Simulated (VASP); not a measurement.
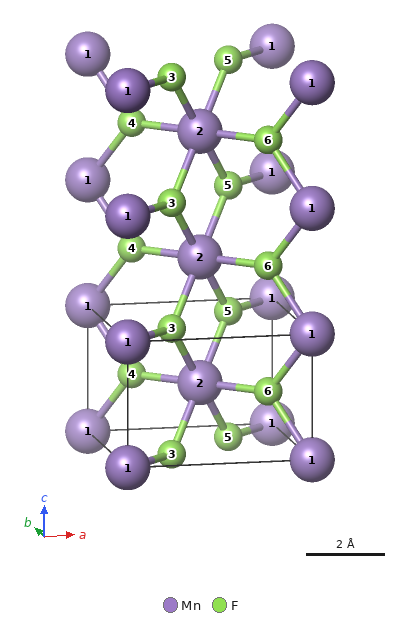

**Figure 1.** The input geometry (ball-and-stick view of the cell of the calculation, repeated 1 × 1 × 3, seen slightly off an axis; atoms are numbered from 1 in the order of the input). Near neighbours in the crystal (not all of them lie inside the picture): Mn has 6 F at 2.09 to 2.13 Å; F has 3 Mn at 2.09 to 2.13 Å.

# Geometry relaxation, with input and output: MnF₂ (part 1 of 3)

System: MnF₂ (P4₂/mnm, 6 atoms in the cell).
Method: Kohn-Sham DFT of a periodic cell, r2SCAN, VASP PAW PBE potentials, recommended, spin-polarised (VASP 6.6.1).

The structure derives from an entry of the Crystallography Open Database.

### INCAR
```
SYSTEM = MnF2
PREC = Accurate ; ENCUT = 600
EDIFF = 1E-7 ; ISMEAR = 0
SIGMA = 0.03 ; LREAL = .FALSE.
LASPH = .TRUE. ; NELM = 150
ALGO = Normal ; ISIF = 3
LWAVE = .FALSE. ; LCHARG = .FALSE.
ISPIN = 2 ; MAGMOM = 5 -5 0 0 0 0
LORBIT = 11 ; LMAXMIX = 4
METAGGA = R2SCAN ; LMIXTAU = .TRUE.
IBRION = 2 ; NSW = 90
EDIFFG = -0.005 ; AMIX = 0.2
BMIX = 1E-4 ; AMIX_MAG = 0.8
BMIX_MAG = 1E-4 ; KPAR = 2
```

### KPOINTS
```
regular mesh
0
G
  6 6 8
  0 0 0
```

### POSCAR
```
MnF2                                    
1.0
    4.8598695963      0.0000000000      0.0000000000
    0.0000000000      4.8598695963      0.0000000000
    0.0000000000      0.0000000000      3.3015991388
  Mn              F             
     2     4
Direct
     0.0000000000000000    0.0000000000000000    0.0000000000000000
     0.5000000000000000    0.5000000000000000    0.5000000000000000
     0.3040148757293050    0.3040148757293050    0.0000000000000000
     0.1959851242706950    0.8040148757293050    0.5000000000000000
     0.6959851242706950    0.6959851242706950    1.0000000000000000
     0.8040148757293050    0.1959851242706950    0.5000000000000000
```

Run on 2 threads of Intel Xeon (Granite Rapids), 360 GiB of memory available, shared host.

Launch command:
```bash
cat potpaw_PBE.64/Mn_pv/POTCAR potpaw_PBE.64/F/POTCAR > POTCAR
mpirun -np 2 vasp_std > vasp.out
```

### OSZICAR
```
N       E                     dE             d eps       ncg     rms          rms(c)
DAV:   1     0.760559476984E+03    0.76056E+03   -0.34290E+04  6456   0.215E+03
DAV:   2     0.669439162002E+01   -0.75387E+03   -0.73093E+03  7152   0.599E+02
DAV:   3    -0.742442792525E+02   -0.80939E+02   -0.80206E+02  7328   0.203E+02
DAV:   4    -0.763264493950E+02   -0.20822E+01   -0.20772E+01  7560   0.340E+01
DAV:   5    -0.763624925181E+02   -0.36043E-01   -0.36037E-01  7040   0.495E+00    0.192E+01
DAV:   6    -0.599738994625E+02    0.16389E+02   -0.87767E+00  8056   0.258E+01    0.192E+01
DAV:   7    -0.593799124750E+02    0.59399E+00   -0.42998E+00  8016   0.152E+01    0.151E+01
DAV:   8    -0.594520181688E+02   -0.72106E-01   -0.60500E-01  6768   0.548E+00    0.103E+01
DAV:   9    -0.594665341739E+02   -0.14516E-01   -0.12831E-01  7072   0.412E+00    0.718E-01
DAV:  10    -0.594464066789E+02    0.20127E-01   -0.38845E-02  8376   0.236E+00    0.289E-01
DAV:  11    -0.594476790564E+02   -0.12724E-02   -0.42138E-03  7560   0.516E-01    0.225E-01
DAV:  12    -0.594482218797E+02   -0.54282E-03   -0.64558E-03  7248   0.556E-01    0.155E-01
DAV:  13    -0.594480077323E+02    0.21415E-03   -0.62298E-04  7216   0.218E-01    0.795E-02
DAV:  14    -0.594479782006E+02    0.29532E-04   -0.37534E-04  7144   0.116E-01    0.391E-02
DAV:  15    -0.594479933602E+02   -0.15160E-04   -0.55498E-06  7744   0.218E-02    0.857E-03
DAV:  16    -0.594479905339E+02    0.28263E-05   -0.81578E-07  6752   0.866E-03    0.327E-03
DAV:  17    -0.594479901142E+02    0.41977E-06   -0.14794E-07  4624   0.306E-03    0.209E-03
DAV:  18    -0.594479908508E+02   -0.73665E-06   -0.24774E-07  5384   0.341E-03    0.703E-04
DAV:  19    -0.594479908155E+02    0.35358E-07   -0.27348E-08  3656   0.181E-03
   1 F= -.59447991E+02 E0= -.59447991E+02  d E =-.594480E+02  mag=     0.0000
       N       E                     dE             d eps       ncg     rms          rms(c)
DAV:   1    -0.594482292090E+02   -0.23836E-03   -0.86514E-03  6968   0.802E-01    0.125E-01
DAV:   2    -0.594481340531E+02    0.95156E-04   -0.21321E-04  7088   0.135E-01    0.800E-02
DAV:   3    -0.594480332372E+02    0.10082E-03   -0.18372E-04  7544   0.105E-01    0.451E-02
DAV:   4    -0.594480058822E+02    0.27355E-04   -0.19518E-05  8280   0.410E-02    0.254E-02
DAV:   5    -0.594479985963E+02    0.72860E-05   -0.50228E-06  9616   0.177E-02    0.159E-02
DAV:   6    -0.594480057383E+02   -0.71420E-05   -0.33029E-06  7424   0.167E-02    0.438E-03
DAV:   7    -0.594480081811E+02   -0.24428E-05   -0.15888E-07  5064   0.329E-03    0.311E-03
DAV:   8    -0.594480097935E+02   -0.16124E-05   -0.35641E-08  3544   0.199E-03    0.133E-03
DAV:   9    -0.594480096544E+02    0.13908E-06   -0.18712E-08  3392   0.122E-03    0.386E-04
DAV:  10    -0.594480097691E+02   -0.11466E-06   -0.43333E-09  3376   0.559E-04    0.204E-04
DAV:  11    -0.594480097220E+02    0.47080E-07   -0.13971E-09  3320   0.397E-04
   2 F= -.59448010E+02 E0= -.59448010E+02  d E =-.189065E-04  mag=     0.0000
       N       E                     dE             d eps       ncg     rms          rms(c)
DAV:   1    -0.594484110864E+02   -0.40132E-03   -0.16662E-02  6992   0.111E+00    0.174E-01
DAV:   2    -0.594482219337E+02    0.18915E-03   -0.41056E-04  7104   0.188E-01    0.111E-01
DAV:   3    -0.594480369168E+02    0.18502E-03   -0.35355E-04  7512   0.146E-01    0.626E-02
DAV:   4    -0.594479942565E+02    0.42660E-04   -0.37690E-05  8240   0.570E-02    0.352E-02
DAV:   5    -0.594479820514E+02    0.12205E-04   -0.96849E-06  9616   0.245E-02    0.221E-02
DAV:   6    -0.594479913882E+02   -0.93368E-05   -0.63539E-06  7464   0.232E-02    0.609E-03
DAV:   7    -0.594479947985E+02   -0.34103E-05   -0.31004E-07  5736   0.455E-03    0.432E-03
DAV:   8    -0.594479971081E+02   -0.23096E-05   -0.63154E-08  4040   0.271E-03    0.186E-03
DAV:   9    -0.594479969384E+02    0.16961E-06   -0.33990E-08  3416   0.164E-03    0.491E-04
DAV:  10    -0.594479970492E+02   -0.11074E-06   -0.70552E-09  3432   0.713E-04    0.256E-04
DAV:  11    -0.594479969779E+02    0.71292E-07   -0.27546E-09  3368   0.550E-04
   3 F= -.59447997E+02 E0= -.59447997E+02  d E =-.616243E-05  mag=    -0.0000
       N       E                     dE             d eps       ncg     rms          rms(c)
DAV:   1    -0.594482200834E+02   -0.22303E-03   -0.87454E-03  6808   0.812E-01    0.127E-01
DAV:   2    -0.594481037456E+02    0.11634E-03   -0.22153E-04  6920   0.138E-01    0.803E-02
DAV:   3    -0.594480354749E+02    0.68271E-04   -0.21059E-04  7176   0.110E-01    0.462E-02
DAV:   4    -0.594480382373E+02   -0.27624E-05   -0.17062E-05  7904   0.401E-02    0.272E-02
DAV:   5    -0.594480331090E+02    0.51283E-05   -0.55291E-06  9312   0.188E-02    0.176E-02
DAV:   6    -0.594480207457E+02    0.12363E-04   -0.33484E-06  7600   0.168E-02    0.421E-03
DAV:   7    -0.594480216461E+02   -0.90039E-06   -0.17186E-07  5392   0.347E-03    0.296E-03
DAV:   8    -0.594480225233E+02   -0.87714E-06   -0.36538E-08  3560   0.205E-03    0.134E-03
DAV:   9    -0.594480222644E+02    0.25881E-06   -0.20409E-08  3360   0.125E-03    0.389E-04
DAV:  10    -0.594480222702E+02   -0.57480E-08   -0.38913E-09  3368   0.531E-04
   4 F= -.59448022E+02 E0= -.59448022E+02  d E =-.252923E-04  mag=     0.0000
```

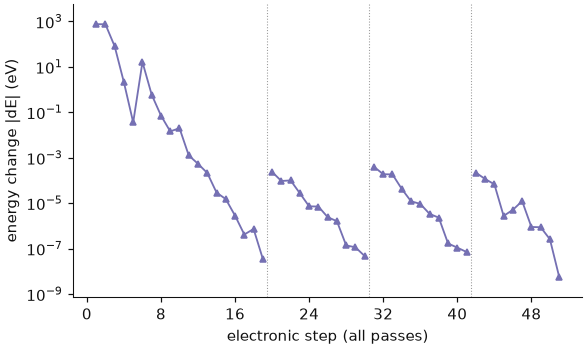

**Figure 2.** Convergence of the self-consistent field: energy change |dE| against the electronic step. Each stretch between dotted lines is the SCF of one geometry step of a relaxation. The 4 ionic steps take 10 to 19 electronic steps each. The density is held fixed in the first few steps, and dE rises again when its update begins.

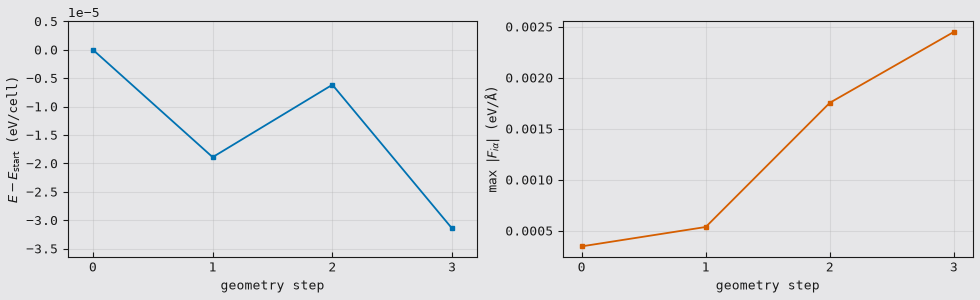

**Figure 3.** Progress of the relaxation, step by step (steps are counted from 0). The atoms keep their places relative to the cell (all moves are under 0.005 Å). The volume changes by +0.1 %, with a = b 4.860 → 4.864 Å (+0.1 %), c 3.302 → 3.297 Å (−0.1 %). The space group stays P4_2/mnm (No. 136). Over 3 geometry steps the energy falls by next to nothing (0.0 meV per cell of the calculation). Largest force component: 0.00035 eV/Å at the start, 0.0024 eV/Å at the end. (Atoms are counted from 1 in the order of the input.)

### Parts of OUTCAR
```
SYSTEM = MnF2
   PREC = Accurate
   ENCUT = 600
   EDIFF = 1E-7
   ISMEAR = 0
   LREAL = .FALSE.
   LASPH = .TRUE.
   NELM = 150
   ISIF = 3
   ISPIN = 2
   LORBIT = 11
   METAGGA = R2SCAN
   IBRION = 2
   NSW = 90
   EDIFFG = -0.005
   AMIX = 0.2
   AMIX_MAG = 0.8

 ion  position               nearest neighbor table
   1  0.000  0.000  0.000-   3 2.09   5 2.09   4 2.13   6 2.13   4 2.13   6 2.13
   2  0.500  0.500  0.500-   4 2.09   6 2.09   5 2.13   3 2.13   3 2.13   5 2.13
   3  0.304  0.304  0.000-   1 2.09   2 2.13   2 2.13
   4  0.196  0.804  0.500-   2 2.09   1 2.13   1 2.13
   5  0.696  0.696  0.000-   1 2.09   2 2.13   2 2.13
   6  0.804  0.196  0.500-   2 2.09   1 2.13   1 2.13

  LATTYP: Found a simple tetragonal cell.
 ALAT       =     4.8598695963
 C/A-ratio  =     0.6793596152

  Lattice vectors:

 A1 = (   4.8598695963,   0.0000000000,   0.0000000000)
 A2 = (   0.0000000000,   4.8598695963,   0.0000000000)
 A3 = (   0.0000000000,   0.0000000000,   3.3015991388)

Analysis of symmetry for initial positions (statically):
=====================================================================
 Subroutine PRICEL returns:
 Original cell was already a primitive cell.

 Routine SETGRP: Setting up the symmetry group for a
 simple tetragonal supercell.

 Subroutine GETGRP returns: Found 16 space group operations
 (whereof  8 operations were pure point group operations)
 out of a pool of 16 trial point group operations.

The static configuration has the point symmetry D_2h.
 The point group associated with its full space group is D_4h.

Analysis of symmetry for dynamics (positions and initial velocities):
=====================================================================
 Subroutine PRICEL returns:
 Original cell was already a primitive cell.

 Routine SETGRP: Setting up the symmetry group for a
 simple tetragonal supercell.

 Subroutine GETGRP returns: Found 16 space group operations
 (whereof  8 operations were pure point group operations)
 out of a pool of 16 trial point group operations.

The dynamic configuration has the point symmetry D_2h.
 The point group associated with its full space group is D_4h.

Analysis of structural, dynamic, and magnetic symmetry:
=====================================================================
 Subroutine PRICEL returns:
 Original cell was already a primitive cell.

 Routine SETGRP: Setting up the symmetry group for a
 simple tetragonal supercell.

 Subroutine GETGRP returns: Found 16 space group operations
 (whereof  8 operations were pure point group operations)
 out of a pool of 16 trial point group operations.

The overall configuration has the point symmetry D_2h.
 The point group associated with its full space group is D_4h.

 Subroutine INISYM returns: Found 16 space group operations
 (whereof  8 operations are pure point group operations),
 and found     1 'primitive' translations

----------------------------------------------------------------------------------------

                                     Primitive cell

  volume of cell :      77.9783

  direct lattice vectors                    reciprocal lattice vectors
     4.859869596  0.000000000  0.000000000     0.205766838  0.000000000  0.000000000
     0.000000000  4.859869596  0.000000000     0.000000000  0.205766838  0.000000000
     0.000000000  0.000000000  3.301599139     0.000000000  0.000000000  0.302883529

  length of vectors
     4.859869596  4.859869596  3.301599139     0.205766838  0.205766838  0.302883529

  position of ions in fractional coordinates (direct lattice)
     0.000000000  0.000000000  0.000000000
     0.500000000  0.500000000  0.500000000
     0.304014876  0.304014876  0.000000000
     0.195985124  0.804014876  0.500000000
     0.695985124  0.695985124  0.000000000
     0.804014876  0.195985124  0.500000000

  ion indices of the primitive-cell ions
   primitive index   ion index
                 1           1
                 2           2
                 3           3
                 4           4
                 5           5
                 6           6

----------------------------------------------------------------------------------------

 KPOINTS: regular mesh

Automatic generation of k-mesh.
 Grid dimensions read from file:
 generate k-points for:    6    6    8

 Generating k-lattice:

  Cartesian coordinates                     Fractional coordinates (reciprocal lattice)
     0.034294473  0.000000000  0.000000000     0.166666667  0.000000000  0.000000000
     0.000000000  0.034294473  0.000000000     0.000000000  0.166666667  0.000000000
     0.000000000  0.000000000  0.037860441     0.000000000  0.000000000  0.125000000

  Length of vectors
     0.034294473  0.034294473  0.037860441

  Shift w.r.t. Gamma in fractional coordinates (k-lattice)
     0.000000000  0.000000000  0.000000000

 Subroutine IBZKPT returns following result:
 ===========================================

 Found     50 irreducible k-points:

 Following reciprocal coordinates:
            Coordinates               Weight
  0.000000  0.000000  0.000000      1.000000
  0.166667  0.000000  0.000000      4.000000
  0.333333  0.000000  0.000000      4.000000
  0.500000  0.000000  0.000000      2.000000
  0.166667  0.166667  0.000000      4.000000
  0.333333  0.166667  0.000000      8.000000
  0.500000  0.166667  0.000000      4.000000
  0.333333  0.333333  0.000000      4.000000
  0.500000  0.333333  0.000000      4.000000
  0.500000  0.500000  0.000000      1.000000
  0.000000  0.000000  0.125000      2.000000
  0.166667  0.000000  0.125000      8.000000
  0.333333  0.000000  0.125000      8.000000
  0.500000  0.000000  0.125000      4.000000
  0.166667  0.166667  0.125000      8.000000
  0.333333  0.166667  0.125000     16.000000
  0.500000  0.166667  0.125000      8.000000
  0.333333  0.333333  0.125000      8.000000
  0.500000  0.333333  0.125000      8.000000
  0.500000  0.500000  0.125000      2.000000
  0.000000  0.000000  0.250000      2.000000
  0.166667  0.000000  0.250000      8.000000
  0.333333  0.000000  0.250000      8.000000
  0.500000  0.000000  0.250000      4.000000
 [... further k-points ...]
```

Time and hardware: the r2SCAN cell relaxation behind this (6 atoms in its input) took 12 min of wall time on 2 MPI ranks of Intel Xeon 6975P-C (Granite Rapids). The machine was shared with other jobs.
